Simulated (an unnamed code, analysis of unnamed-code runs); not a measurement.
# MgB2C2 (Pnnm): C_i (7-fold void), q = −2, part 2 of 2

How does the lattice of MgB2C2 (Pnnm) respond to C_i (7-fold void) at charge −2, and which states lie at the filling edge? The model is a cell of 60 host atoms with 1 C put in.

unnamed code; plane-wave PAW DFT, PBEsol; relaxation and single points of a defect supercell at fixed charge in a uniform background.

So far: Set-up; Relaxing the atoms, PBEsol.

## (2) Relaxing the atoms, PBEsol (continued)

Level of this step: plane-wave PAW DFT, PBEsol; relaxation of all atoms of a defect supercell at fixed charge in a uniform background; PAW set soft_1 (unnamed code).

The steps of the relaxation:

```tsv
step	energy less that of the first step (eV)	largest force component (eV/Å)
1	0.0000	4.0224
2	-2.7658	2.0328
3	-3.5488	0.5529
4	-3.6598	0.8377
5	-3.9466	1.6507
6	-4.3494	1.9892
7	-4.8876	1.4277
8	-5.4355	1.6857
9	-5.7229	1.1660
10	-5.8527	0.4882
11	-5.8937	0.4458
12	-5.9054	0.2321
13	-5.9179	0.0648
14	-5.9069	0.2688
15	-5.9199	0.0515
16	-5.9205	0.0544
17	-5.9206	0.0042
18	-5.9206	0.0042
```

Relaxation step 14 was tried and not accepted.

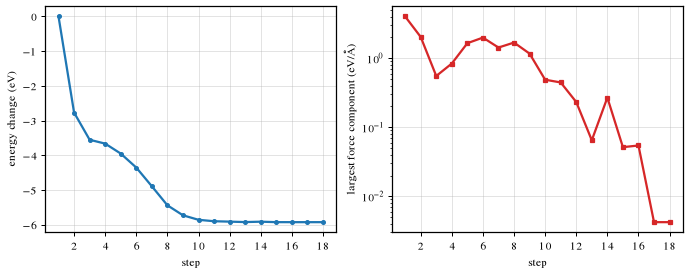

Energy and largest force along the relaxation.

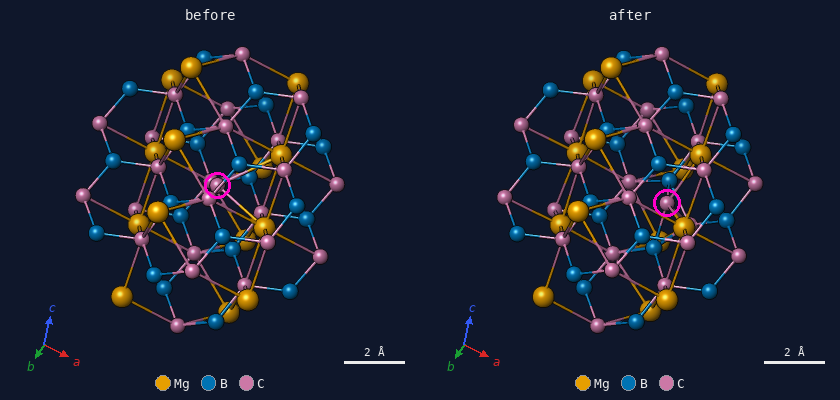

Before and after: the atoms that start within 5 Å of the centre. C61, which moves most, is ringed if it is among them.

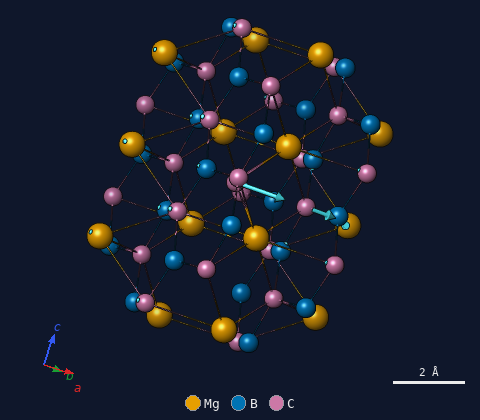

Displacements in the relaxation from the typed sites near the centre, scaled, the mean shift taken out; the longest in the cell stands for 1.35 Å.

The atoms that moved most (Å, from the sites as typed, ahead of the random displacement, the mean shift of all atoms taken out):

```tsv
atom	dx	dy	dz	length
C61	0.644	1.182	-0.009	1.346
C13	0.010	0.801	0.000	0.801
Mg1	-0.269	0.074	0.000	0.279
C38	0.013	-0.123	0.004	0.123
C18	0.013	-0.123	-0.004	0.123
B29	-0.034	-0.094	0.004	0.100
B9	-0.034	-0.094	-0.003	0.100
Mg2	0.040	-0.088	0.000	0.096
```

The largest force component ends at 0.0042 eV/Å, within the tolerance of 0.01 eV/Å. The energy fell by 5.92 eV, counted from the randomly displaced start.

Neighbours of C61 at the end:

```tsv
atom	distance (Å)
C13	1.555
B10	1.608
B30	1.608
Mg3	2.097
Mg23	2.097
B7	2.116
C20	2.762
C40	2.762
```

Among the atoms that came to bonding distance: B10–C61 1.61 Å (from 2.42); C13–C61 1.56 Å (from 2.12); B30–C61 1.61 Å (from 2.41).

## (3) Single point

This run also reports how far each state near the gap is spread.

Input file qm2.point/input.yaml:

```yaml
crystal:
  checkpoint: "../qm2.relax_smeared.run"
  host: checkpoint
total_charge: -2
basis:
  ecutwfc: 420
  xc_grid: 2
hamiltonian:
  xc: pbesol
  pseudopotentials: { kind: paw, paw: { folder: soft_1 }, xc_functional: pbe }
kpoints:
  mp_grid: { grid: [1, 1, 1] }
scf:
  occupations: { method: fermi_dirac, width: 0.01 }
  max_iter: 100
output:
  forces: true
  eigenvalues: true
  charged_corrections:
    epsilon: [10.49, 6.47, 9.36]
    static_epsilon: [15.97, 10.3, 13.23]
    defect_position: [0.769781, 0.184633, 0.167734]
  eigenstates: { localisation: true }
  populations: true
  band_densities: [{ bands: [v1, v1] }, { bands: [c1, c1] }]
  write_density: true
  write_potential: true
  volumetric_format: npy
  elf: true
checkpoint:
  read: "../qm2.relax_smeared.run"
  write: "../qm2.point.run"
  compress: false
  write_wavefunctions: false
  write_every: 100000
```

Started as:

```bash
$ dft run input.yaml --threads 4 --pin off --max-ram 7536MiB --backend cpu --events-out ev --progress --plain --runs-dir out
```

Numbers of over 12 decimals in the logs are rounded to 6 here.

The log of the run:

```text
[...]
Warning: the atoms were moved onto the symmetric positions of the space group found under crystal.symmetry.tolerance 1.0e-5 (fractional; [...]
Warning: checkpoint.read: the run can stay near the saved state's solution: 45 site(s) moved relative to the saved geometry (max |Δs| = 7.692e-6 fractional); [...]
crystal.checkpoint: the structure is that of <dir>, a `relax` run, at its step 18: its result, under pbesol at a charge of -2 e; 61 atoms read, 0 with a starting moment; crystal.structure_sha256 for this input is
[...]
Crystal: 61 atoms, lattice volume = 549.435 Å³
Basis set: ecut = 420 eV, 10723 PW (Γ), exchange–correlation on 120×120×120 points (8 copies of the dense FFT grid, shifted against one another)
Bands: 208, of which v1, the nominal top of the filled ones, is band 147 counted from 1 (146 counted from 0)
Symmetry: 2 space group operations
[...]
k-points: 1
[...]
SCF iter   1: F=—  HF=-32763.571905 eV  |F-HF|=—  |Δ(HF+E_count)|=         —  Δρ=9.85e-7  dr2=3.83e-9  ethr=9.66e-8  ⟨swp⟩=5.0  Hψ=1702  notcnv=0
eigensolver tolerance schedule: the retry pair's looser diagonalisation over-reported the residual by 74106.37 of it (diagonalisation noise at an unbounded share of the residual, at the tolerance the schedule requests for it); [...]
[...]
SCF iter   2: F=—  HF=-32763.571961 eV  |F-HF|=—  |Δ(HF+E_count)|=   5.58e-5  Δρ=4.78e-7  dr2=8.40e-10  ethr=1.30e-12  ⟨swp⟩=4.0  Hψ=596  notcnv=0
[...]
SCF iter   7: F=-32763.571961 eV  HF=-32763.571961 eV  |F-HF|=2.18e-11  |Δ(HF+E_count)|=  7.28e-12  Δρ=1.05e-7  dr2=4.38e-11  ethr=1.00e-12  ⟨swp⟩=4.0  Hψ=744  notcnv=0
SCF 1 converged in 7 iterations: F = -32763.571961 eV  dr2 = 4.38e-11
[...]
SCF converged after 7 iterations
Free energy (F): -32763.571961 eV
[...]
Internal energy: -32763.571961 eV  (E = F + TS)
E sigma→0 (E₀):  -32763.571961 eV
Fermi energy:    9.117261 eV
[...]
--- Forces (eV/Å), atoms counted from 1 ---
  atom   1  Mg     0.00285284     0.00169345    -0.00000000
  atom   2  Mg     0.00034712    -0.00124987    -0.00000000
  atom   3  Mg     0.00004603     0.00042543     0.00043853
  [... 2 atoms left out ...]
  atom   6  B      0.00178966    -0.00108662    -0.00000000
  [... 5 atoms left out ...]
  atom  12  B     -0.00146559     0.00047043    -0.00068065
  [... 2 atoms left out ...]
  atom  15  C      0.00126436     0.00064867    -0.00000000
  [... 2 atoms left out ...]
  atom  18  C      0.00146735     0.00120965     0.00085718
  [... 4 atoms left out ...]
  atom  23  Mg     0.00004603     0.00042543    -0.00043853
  [... 6 atoms left out ...]
  atom  30  B      0.00273903    -0.00321639     0.00183591
  [... 1 atom left out ...]
  atom  32  B     -0.00146559     0.00047043     0.00068065
  [... 5 atoms left out ...]
  atom  38  C      0.00146735     0.00120965    -0.00085718
  [... 22 atoms left out ...]
  atom  61  C     -0.00422056     0.00383737     0.00000000
  max |Σ_I F_I| component: 1.09e-6 eV/Å
[...]
F Makov-Payne    = n/a  (the rows are of the electrons' constant alone; dft place-levels tells what screens the charge)
[...]
--- Band table (eV) ---
[...]
--- Löwdin populations: 61 sites ---
  site symbol       q [e]
     0     Mg      8.3418
     1     Mg      8.3188
     2     Mg      8.3363
  [... 2 atoms left out ...]
     5      B      3.1619
  [... 5 atoms left out ...]
    11      B      3.1762
  [... 2 atoms left out ...]
    14      C      4.6189
  [... 2 atoms left out ...]
    17      C      4.6517
  [... 4 atoms left out ...]
    22     Mg      8.3363
  [... 6 atoms left out ...]
    29      B      3.2030
  [... 1 atom left out ...]
    31      B      3.1762
  [... 5 atoms left out ...]
    37      C      4.6517
  [... 22 atoms left out ...]
    60      C      4.5984
  spilling = 0.005325 (of n_electrons = 294.000000)
--- Band densities, each state counted as filled ---
  window                                       electrons  max residual (eV)  cut levels
  bands: [v1, v1]                               2.000000             1.1e-9           0
  bands: [c1, c1]                               2.000000             6.5e-7           0
```

Wall time 5 s (4 threads of Arm Neoverse V2, shared host); peak memory 0.68 GiB; 18 s of CPU time.

The column dr2 measures how far the density is from self-consistency, as an energy; F and HF (Harris–Foulkes) agree once it is small.

States next to the filling edge at the first k-point, on the run's own zero (eigenstates.tsv). The participation number counts the atoms that a state is spread over, of 61; bands count from 0.

```tsv
spin	band	energy (eV)	occupation	participation	largest share on	share
both	141	7.280	2.00	24.4	C61	0.12
both	142	7.685	2.00	34.8	C17	0.04
both	143	7.789	2.00	34.9	C59	0.05
both	144	8.249	2.00	45.1	C60	0.03
both	145	8.350	2.00	18.8	C13	0.15
both	146	8.451	2.00	20.5	C13	0.12
both	147	9.784	0.00	30.8	B52	0.08
both	148	9.897	0.00	25.5	B11	0.07
both	149	10.333	0.00	31.2	B6	0.09
both	150	10.807	0.00	45.6	B49	0.06
both	151	10.893	0.00	23.0	B9	0.10
```

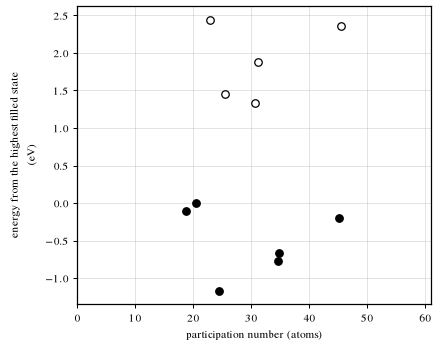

States next to the filling edge at the first k-point: energy against spread. Filled marks are occupied, open marks empty.

Under PBEsol at the zone centre alone, the highest filled state is spread over 20 of 61 atoms, and the lowest empty one, 1.33 eV above it, is spread over 31 of 61 atoms.

Löwdin populations of the atoms near the centre, and their excess over far atoms of the same element, which can also hold differences between inequivalent host sites (the log counts sites from 0):

```tsv
atom	distance from the centre (Å)	electrons	excess
C61	1.35	4.598	-0.036
C15	2.16	4.619	-0.016
B32	2.18	3.176	-0.029
B6	2.18	3.162	-0.043
B12	2.19	3.176	-0.029
C38	2.35	4.652	0.017
C18	2.36	4.652	0.017
Mg23	2.37	8.336	0.010
```

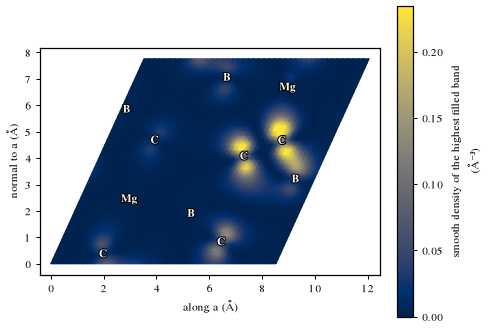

Smooth density of the highest filled band in the ab plane at fractional z = 0.168, through the centre, with atoms of Mg and B and C within 0.45 Å of it.

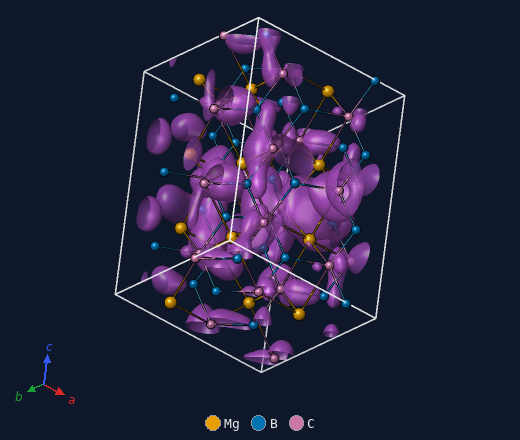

Surface of smooth density of the highest filled band = 0.008 Å⁻³, which holds about 70 % of the integral of its size.

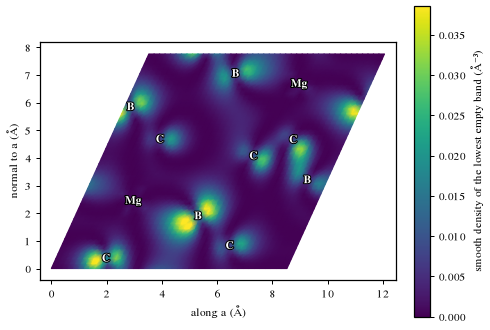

Smooth density of the lowest empty band in the ab plane at fractional z = 0.168, through the centre, with atoms of Mg and B and C within 0.45 Å of it.

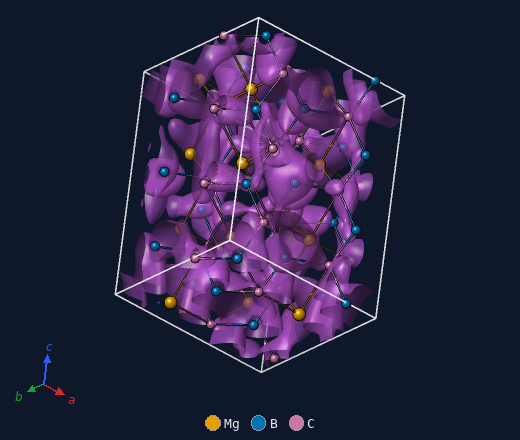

Surface of smooth density of the lowest empty band = 0.0057 Å⁻³, which holds about 70 % of the integral of its size.

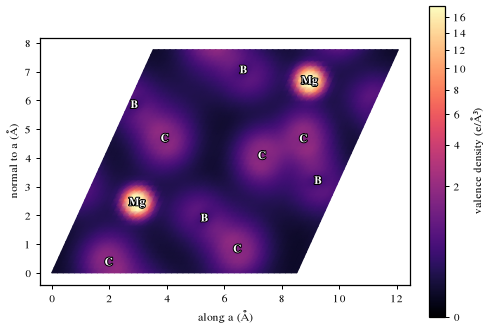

Valence density in the ab plane at fractional z = 0.168, through the centre, with atoms of Mg and B and C within 0.45 Å of it. It is the smooth field of the valence electrons, not physical close to the nuclei. The colour scale is stretched toward low values.

From the caveats of place-levels on the PBEsol run of this state at the zone centre alone, each cut to its opening words:

- charge −2: it parts from the run at its places by a charge that spreads by about 2.5 Å along one vector (1.3 Å or more is wide), by its potential at epsilon [10.49, 6.47, [...]
- charge −2: its only k-point is the zone centre, where a defect's energies can be off by tenths of an eV or more
- charge −2: its alignment with the host at atomic sites is doubtful: a part of the defect, C at [0.0593, 0.2731, 0.1669], stands 2.86 Å off the defect's place or the [...]
- charge −2: its displacements don't fall off away from the defect: farther atoms stand 0.065 Å off the host's places

## (4) Results

```json
{"charge": "−2", "total moment": "none, the run has no spin polarisation", "energy gained in the first finished relaxation of this state as set up": "5.92 eV, from the start as set up", "largest displacement from the places given at the start": "1.35 Å", "neighbours of C61": "C 1.56, B 1.61, B 1.61, Mg 2.10, Mg 2.10, B 2.12 Å", "highest filled state at the first k-point": "spread over 20 of 61 atoms", "lowest empty state at the first k-point": "1.33 eV above it, spread over 31 of 61 atoms"}
```

At charge −2 the cell relaxes by 5.92 eV from its start (a figure that depends in part on that start) in its first finished relaxation; after the last one (PBEsol) atoms stand up to 1.35 Å from the places given at the start; at the first k-point the highest filled state is spread over 20 of 61 atoms and the lowest empty one lies 1.33 eV above it. place-levels (PBEsol) holds charge −2 at 0 μB, and puts (−1/−2) at 0.66 eV above the valence top, with a gap of 1.25 eV. The energy fell by 5.921 eV from the randomly displaced start; against the sites as typed, C61 ends farthest off, by 1.35 Å, once the mean shift is taken out. C61 ends 1.35 Å from where it was put, so the defect's name tells the start alone. Against a neutral run at the same places, place-levels reads the difference in charge as wide (2.54 Å where it is widest against the cell, wide from 1.34 Å); the carrier so read can be that of either run. Limits: sampling at the zone centre alone can move energies of charged and open-shell states by tenths of an eV or more in cells of this size; the images are only 8.3 Å apart; PBEsol makes the gap too small and tends to spread out bound carriers.

[Logs are printed without paths, hosts, clocks, repeated set-up lines and the standing remarks that a program may print on its own settings, such as how far it seeks lower states.]

[Hosts, paths, dates, database ids (printed as entryN), source tags and the programs' standing remarks are cut or masked in the printed files.]

[A defect's name tells the site on which it was built; relaxed atoms can leave that site.]

[For some hosts the program warned that the k-mesh of the response run may be too coarse for force constants and the static dielectric constant; such warnings are not shown here.]
